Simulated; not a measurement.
# SiC (F-43m): Sb_C, q = −1, part 2 of 2

Wanted: the geometry of Sb_C at charge −1 in SiC (F-43m), and the states that it brings. We take a cell of 54 host atoms with 1 C taken out and 1 Sb put in.

Plane-wave PAW DFT, r2SCAN; relaxation and single points of a defect supercell at fixed charge in a uniform background.

So far: The structure; Geometry, r2SCAN.

### 2. Geometry, r2SCAN (continued)

Level of this step: plane-wave PAW DFT, r2SCAN; relaxation of all atoms of a defect supercell at fixed charge in a uniform background; PAW set soft_1.

Step by step:

| step | energy less that of the first step (eV) | largest force component (eV/Å) |
| --- | --- | --- |
| 1 | 0.0000 | 15.3663 |
| 2 | -11.0688 | 6.2725 |
| 3 | -15.7284 | 1.0057 |
| 4 | -15.9516 | 0.3440 |
| 5 | -15.9797 | 0.1617 |
| 6 | -15.9863 | 0.0518 |
| 7 | -15.9871 | 0.0128 |

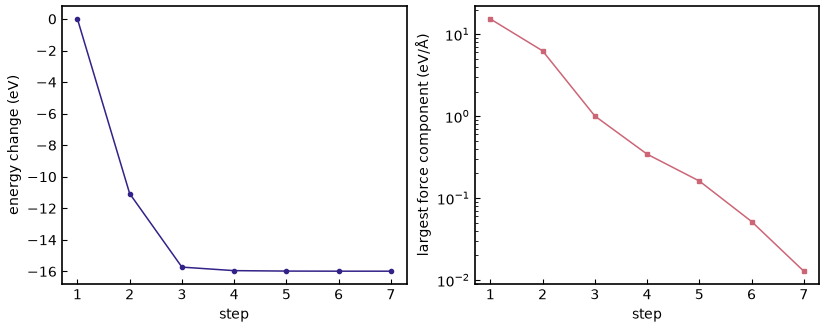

Energy and largest force along the relaxation.

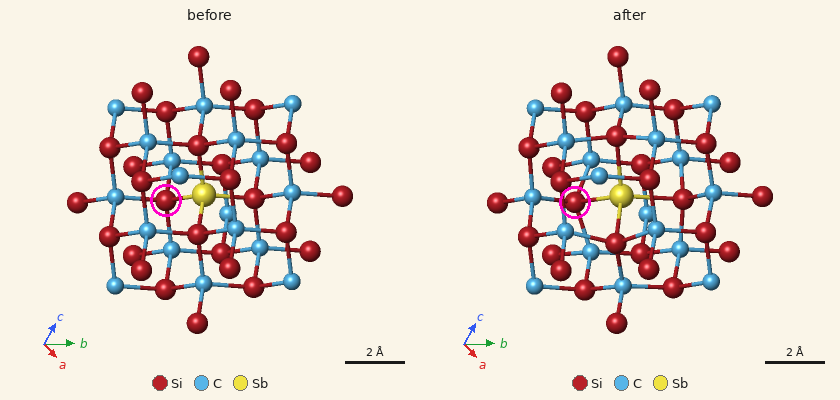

Before and after: the atoms that start within 5 Å of the centre. Si27, which moves most, is ringed if it is among them.

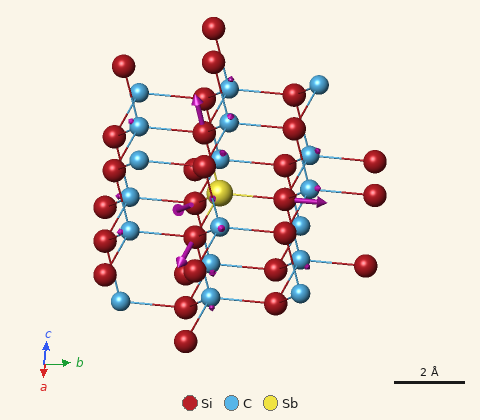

Displacements in the relaxation from the typed sites near the centre, exaggerated, the mean shift taken out; the longest in the cell stands for 0.50 Å.

The atoms that moved most (Å, from the sites as typed, ahead of the random displacement, the mean shift of all atoms taken out):

| atom | dx | dy | dz | length |
| --- | --- | --- | --- | --- |
| Si27 | -0.289 | -0.291 | -0.291 | 0.503 |
| Si45 | -0.232 | 0.243 | 0.243 | 0.415 |
| Si33 | 0.219 | -0.206 | 0.214 | 0.369 |
| Si29 | 0.218 | 0.214 | -0.205 | 0.368 |
| C26 | -0.047 | -0.049 | 0.036 | 0.077 |
| C22 | -0.047 | 0.036 | -0.049 | 0.077 |
| C10 | 0.035 | -0.048 | -0.048 | 0.076 |
| Sb28 | -0.061 | -0.029 | -0.029 | 0.074 |

The largest force component ends at 0.0128 eV/Å, within the tolerance of 0.02 eV/Å. The energy fell by 15.99 eV, counted from the randomly displaced start.

Neighbours of Sb28 at the end:

| atom | distance (Å) |
| --- | --- |
| Si29 | 2.291 |
| Si33 | 2.291 |
| Si45 | 2.302 |
| Si27 | 2.320 |
| C26 | 3.085 |
| C22 | 3.085 |
| C10 | 3.108 |
| C44 | 3.123 |
| C40 | 3.124 |
| C32 | 3.141 |
| C24 | 3.142 |
| C16 | 3.167 |
| C12 | 3.167 |

### 3. Levels and charges at this geometry

This run also reports how far each state near the gap is spread, and the spin density at the nuclei.

qm1_M2.point/input.yaml

```yaml
crystal:
  checkpoint: "../qm1_M2.relax.run"
  host: checkpoint
total_charge: -1
basis:
  ecutwfc: 500
  xc_grid: 2
hamiltonian:
  xc: r2scan
  pseudopotentials: { kind: paw, paw: { folder: soft_1 } }
kpoints:
  mp_grid: { grid: [2, 2, 2], shift: [0.5, 0.5, 0.5] }
magnetization:
  spin_polarized: true
  initial_magnetization: 2
  spin_locking: { lock_magnetization: hard }
scf:
  occupations: { method: fixed }
  max_iter: 80
output:
  forces: true
  eigenvalues: true
  charged_corrections:
    epsilon: 7.06
    static_epsilon: 10.43
    defect_position: [0.416667, 0.416667, 0.416667]
  eigenstates: { localisation: true }
  populations: true
  efg: {}
checkpoint:
  read: "../qm1_M2.relax.run"
  write: "../qm1_M2.point.run"
  compress: false
  write_wavefunctions: false
  write_every: 100000
```

On the command line:

```
$ dft run input.yaml --threads 4 --pin off --max-ram 7536MiB --backend cpu --events-out ev --progress --plain --runs-dir out
```

Numbers of over 12 decimals in the logs are rounded to 6 here.

Log:

```text
[...]
crystal.checkpoint: the structure is that of <dir>, a `relax` run, at its step 7: its result, under r2scan at a charge of -1 e; 54 atoms read, 0 with a starting moment; crystal.structure_sha256 for this input is
Sb: output.efg is read without spin–orbit coupling, which moves field gradients at and beside such atoms by some per cent and up to a factor of two; PAW files take it under magnetization.noncollinear and magnetization.spin_orbit
[...]
Crystal: 54 atoms, lattice volume = 558.142 Å³
Basis set: ecut = 500 eV, 14163 PW (Γ), exchange–correlation on 144×144×144 points (8 copies of the dense FFT grid, shifted against one another)
Bands: 169, of which v1, the nominal top of the filled ones, is band 114 counted from 1 (113 counted from 0)
Symmetry: 1 space group operations
[...]
k-points: 4 of 8 (time reversal used)
[...]
Stability of the state it starts from, as read at its close in the collinear treatment: not read, because the mixer in use, unlike msr1, does not test its closes by its own steps (another_mixer); its run was given moments
Starting moments: Σ|m| = 2 μB on 54 of 54 sites; this step starts from the density that it was given
[...]
SCF iter   1: F=—  HF=-30292.140530 eV  |F-HF|=—  |Δ(HF+E_count)|=         —  Δρ=6.48e-7 (↑6.48e-7 ↓6.29e-7)  dr2=8.15e-9  dr2_τ=2.19e-11  dr2_m=1.66e-11  M=2.000 μB ∫|m|=2.065 μB  β_m=1.20  ethr=1.13e-11  ⟨swp⟩=3.5  Hψ=3183  notcnv=0
[...]
SCF iter   2: F=-30292.140530 eV  HF=-30292.140530 eV  |F-HF|=2.74e-9  |Δ(HF+E_count)|=   2.16e-9  Δρ=5.05e-7 (↑5.05e-7 ↓4.89e-7)  dr2=4.89e-9  dr2_τ=1.29e-11  dr2_m=2.37e-12  M=2.000 μB ∫|m|=2.065 μB  ethr=3.57e-12  ⟨swp⟩=2.2  Hψ=2290  notcnv=0
SCF 1 converged in 2 iterations: F = -30292.140530 eV  dr2 = 4.89e-9
[...]
this state was not tested for a lower state beside it, because the mixer in use, unlike msr1, does not test its closes by its own steps (another_mixer; see scf.mixing.algorithm and scf.lower_state_search)
SCF converged after 2 iterations
Magnetization: 2.0000 μB (115.0000 up, 113.0000 down)
Absolute magnetization: 2.0665 μB (∫|ρ↑−ρ↓|, with the PAW one-centre terms)
[...]
Per-site moments (μB) at R_I (Å): [(0.00581714, 0.776992), (0.00647198, 0.776992), (0.00983476, 0.758891), [... 51 left out ...]
Free energy (F): -30292.140530 eV
[...]
Internal energy: -30292.140530 eV  (E = F + TS)
E sigma→0 (E₀):  -30292.140530 eV
Fermi energy:    12.319189 (↑ 12.657731, ↓ 10.588670) eV
[...]
--- Forces (eV/Å), atoms counted from 1 ---
  atom   1  Si     0.00018440    -0.00083699    -0.00264219
  atom   2  C      0.00516094    -0.00259057     0.00099275
  [... 9 atoms left out ...]
  atom  12  C      0.00031032    -0.00113034    -0.00222826
  [... 3 atoms left out ...]
  atom  16  C      0.00250166    -0.00320994     0.00214522
  [... 7 atoms left out ...]
  atom  24  C     -0.00276116    -0.00034597    -0.00069086
  [... 2 atoms left out ...]
  atom  27  Si    -0.01282995    -0.00923866    -0.00686758
  atom  28  Sb     0.00173603     0.00435295     0.01084791
  atom  29  Si     0.00887341     0.00978292    -0.00397484
  [... 2 atoms left out ...]
  atom  32  C      0.00132151     0.00455743    -0.00452713
  atom  33  Si    -0.00097265    -0.00049105     0.00919875
  [... 10 atoms left out ...]
  atom  44  C      0.00249867     0.00855325    -0.00331446
  atom  45  Si     0.00142174    -0.00378098     0.00115224
  [... 9 atoms left out ...]
  max |Σ_I F_I| component: 1.59e-3 eV/Å
--- PAW observables at the nuclei: V_zz in 10²¹ V/m², potentials from the cell's mean, atoms counted from 1 ---
  [... 22 lines on atoms farther from the defect left out ...]
  atom  12  C  V_zz =    -1.105444   η = 0.6144   by run symmetry: allowed
            electrostatic potential = -419.317209 V   contact ρ = 865.658013 e/Å³   contact ρ_s (e/Å³): all electrons +0.223682, valence +0.211452
  [... 6 lines on atoms farther from the defect left out ...]
  atom  16  C  V_zz =    -1.106185   η = 0.6170   by run symmetry: allowed
[...]
atom  24  C  V_zz =    -1.116025   η = 0.6135   by run symmetry: allowed
[...]
atom  27  Si V_zz =    +0.516080   η = 0.3163   by run symmetry: allowed
[...]
atom  28  Sb V_zz =    -4.913542   η = 0.4501   by run symmetry: allowed
[...]
atom  29  Si V_zz =    +0.796309   η = 0.4873   by run symmetry: allowed
[...]
atom  32  C  V_zz =    -1.116663   η = 0.6165   by run symmetry: allowed
[...]
atom  33  Si V_zz =    +0.799799   η = 0.4934   by run symmetry: allowed
[...]
atom  44  C  V_zz =    -1.159053   η = 0.6419   by run symmetry: allowed
[...]
atom  45  Si V_zz =    +0.807516   η = 0.5131   by run symmetry: allowed
[...]
--- Charged-cell corrections in eV (Makov–Payne, q = -1.000 e, ε = 7.060 of the electrons, 10.430 with the ions) ---
[...]
E_corr1          = +0.357746  (monopole, q²α_M/2εL)
  F Makov-Payne    = n/a  (the rows are of the electrons' constant alone; dft place-levels tells what screens the charge)
[...]
--- Band table (eV; the first three rows and the last of 8) ---
[...]
[... further k-points left out ...]
--- Löwdin populations: 54 sites ---
  site symbol       q [e]    m [muB]
     0     Si      2.9694     0.0295
     1      C      4.9898     0.0153
  [... 9 atoms left out ...]
    11      C      4.9935     0.0145
  [... 3 atoms left out ...]
    15      C      4.9936     0.0146
  [... 7 atoms left out ...]
    23      C      4.9904     0.0075
  [... 2 atoms left out ...]
    26     Si      3.2277     0.1532
    27     Sb     14.7019     0.0698
    28     Si      3.2139     0.0424
  [... 2 atoms left out ...]
    31      C      4.9903     0.0076
    32     Si      3.2140     0.0426
  [... 10 atoms left out ...]
    43      C      4.9953     0.0201
    44     Si      3.2198     0.0789
  [... 9 atoms left out ...]
  spilling = 0.011200 (of n_electrons = 228.000000)
```

It took 62 s on 4 threads of Intel Xeon Platinum 8259CL at 2.50GHz (Skylake/Cascade Lake), shared host; peak memory 2.9 GiB.

States next to the filling edge at the first k-point, on the run's own zero (eigenstates.tsv). The participation number counts the atoms that a state is spread over, of 54; bands count from 0.

| spin | band | energy (eV) | occupation | participation | largest share on | share |
| --- | --- | --- | --- | --- | --- | --- |
| down | 107 | 9.105 | 1.00 | 35.8 | C10 | 0.06 |
| down | 108 | 9.472 | 1.00 | 31.2 | C6 | 0.05 |
| down | 109 | 9.479 | 1.00 | 31.1 | C36 | 0.05 |
| down | 110 | 10.149 | 1.00 | 10.6 | Sb28 | 0.22 |
| down | 111 | 10.539 | 1.00 | 11.6 | Sb28 | 0.20 |
| down | 112 | 10.589 | 1.00 | 11.2 | Sb28 | 0.20 |
| down | 113 | 12.377 | 0.00 | 42.5 | Si27 | 0.07 |
| down | 114 | 12.630 | 0.00 | 45.7 | Si45 | 0.05 |
| down | 115 | 12.648 | 0.00 | 46.1 | Si19 | 0.05 |
| down | 116 | 13.321 | 0.00 | 46.3 | Si27 | 0.04 |
| down | 117 | 13.448 | 0.00 | 46.4 | Si45 | 0.04 |
| up | 109 | 9.449 | 1.00 | 31.0 | C36 | 0.05 |
| up | 110 | 10.048 | 1.00 | 11.4 | Sb28 | 0.20 |
| up | 111 | 10.504 | 1.00 | 11.8 | Sb28 | 0.20 |
| up | 112 | 10.535 | 1.00 | 11.6 | Sb28 | 0.19 |
| up | 113 | 11.681 | 1.00 | 27.4 | Si27 | 0.12 |
| up | 114 | 12.304 | 1.00 | 37.0 | Si45 | 0.08 |
| up | 115 | 12.477 | 0.00 | 44.1 | Si19 | 0.05 |
| up | 116 | 12.920 | 0.00 | 44.3 | Si27 | 0.05 |
| up | 117 | 13.261 | 0.00 | 46.9 | Si37 | 0.04 |
| up | 118 | 13.335 | 0.00 | 46.2 | Si33 | 0.04 |
| up | 119 | 13.399 | 0.00 | 43.6 | Si29 | 0.04 |

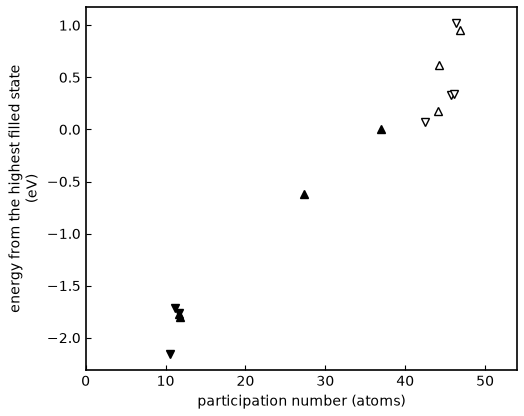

States next to the filling edge at the first k-point: energy against spread. Filled marks are occupied, open marks empty; triangles up and down are the spins.

Under r2SCAN at the first k-point of a 2×2×2 shifted mesh, the highest filled state is spin up, spread over 37 of 54 atoms, and the lowest empty one, 0.07 eV above it, is spin down, spread over 43 of 54 atoms.

Valence electrons by atom (Löwdin), nearest atoms first, with the excess over far atoms of the same element, which can also hold differences between inequivalent host sites (the log counts sites from 0):

| atom | distance from the centre (Å) | electrons | excess |
| --- | --- | --- | --- |
| Sb28 | 0.07 | 14.702 | - |
| Si33 | 2.25 | 3.214 | 0.248 |
| Si29 | 2.26 | 3.214 | 0.247 |
| Si45 | 2.30 | 3.220 | 0.253 |
| Si27 | 2.39 | 3.228 | 0.261 |
| C32 | 3.14 | 4.990 | 0.005 |
| C24 | 3.14 | 4.990 | 0.005 |
| C44 | 3.14 | 4.995 | 0.010 |

The atoms' spheres hold 0.48 of the 2 μB, none over 0.04 μB.

Isotropic hyperfine couplings from the contact spin densities (Fermi contact term with core polarisation, no dipolar part), the largest:

| atom | isotope | distance from the centre (Å) | contact spin density (e/Å³) | A (MHz) |
| --- | --- | --- | --- | --- |
| Sb28 | 121Sb | 0.07 | 4.62 | 368.9 |
| C22 | 13C | 3.15 | 0.438 | 36.5 |
| C26 | 13C | 3.15 | 0.438 | 36.5 |
| C10 | 13C | 3.15 | 0.431 | 35.9 |
| Si27 | 29Si | 2.39 | 0.416 | -27.4 |
| C46 | 13C | 3.15 | 0.289 | 24.0 |
| C40 | 13C | 3.15 | 0.272 | 22.7 |
| C44 | 13C | 3.14 | 0.271 | 22.6 |
| C20 | 13C | 5.33 | 0.268 | 22.3 |
| C8 | 13C | 5.33 | 0.255 | 21.3 |

From the caveats of place-levels on the r2SCAN run of this state at a 2×2×2 shifted mesh, each cut to its opening words:

- charge −1 (2 μB): it parts from the run at its places by a charge that spreads by about 2.1 Å along one vector (1.3 Å or more is wide), by its potential at epsilon 7.06, taken [...]
- charge −1 (2 μB): its alignment with the host at atomic sites is doubtful: the mean over the far sites moves by +0.1610 eV from their farther parts to their nearer, more than [...]
- charge −1 (2 μB): its moments are held at its close (magnetization.spin_locking), by a field of 0.339 eV a Bohr magneton, and its energy and levels are of the state that this [...]
- charge −1 (2 μB): filled levels lie above empty ones at the fixed electron count
- charge −1 (2 μB): flagged: stability check not made

### 4. Summary of results

```
charge                                                                 : −1
total moment                                                           : 2.00 μB, locked in the input
energy over the lowest state of this charge, uncorrected               : 0.70 eV
energy gained in the first finished relaxation of this state as set up : 15.99 eV, from the randomly displaced start
largest displacement from the ideal sites                              : 0.50 Å
neighbours of Sb28                                                     : Si 2.29, Si 2.29, Si 2.30, Si 2.32, C 3.09, C 3.09, C 3.11, C 3.12, C 3.12, C 3.14, C 3.14 Å
move of Sb28 off its site                                              : 0.07 Å
highest filled state at the first k-point                              : spin up, spread over 37 of 54 atoms
lowest empty state at the first k-point                                : 0.07 eV above it, spin down, spread over 43 of 54 atoms
```

In words: At charge −1 the cell relaxes by 15.99 eV from its start (a figure that depends in part on that start) in its first finished relaxation; after the last one (r2SCAN) atoms stand up to 0.50 Å from the ideal sites; at the first k-point the highest filled state is spread over 37 of 54 atoms and the lowest empty one lies 0.07 eV above it. place-levels (r2SCAN) holds charge −1 at 0 μB (lowest) and 2 μB (0.70 eV over the lowest), and puts (0/−1) at 1.77 eV (with band filling) (no change of the lowest state) above the valence top, with a gap of 1.71 eV. Another run of this charge, with another spin or start, lies 0.70 eV lower under r2SCAN at a 2×2×2 shifted mesh, so this is not the ground state. The energy fell by 15.987 eV from the randomly displaced start; against the sites as typed, Si27 ends farthest off, by 0.50 Å, once the mean shift is taken out. Under r2SCAN the spin or a carrier reads as spread out; as far as it is, those hyperfine couplings shrink as the cell grows and aren't those of a centre alone. Limits: r2SCAN makes the gap too small and tends to spread out bound carriers; spin–orbit coupling, which can matter with heavy atoms, is left out.

[Logs are printed without paths, hosts, clocks, repeated set-up lines and the standing remarks that a program may print on its own settings, such as how far it seeks lower states.]

[Hosts, paths, dates, database ids (printed as entryN), source tags and the programs' standing remarks are cut or masked in the printed files.]

[A defect's name tells the site on which it was built; relaxed atoms can leave that site.]

[For some hosts the program warned that the k-mesh of the response run may be too coarse for force constants and the static dielectric constant; such warnings are not shown here.]
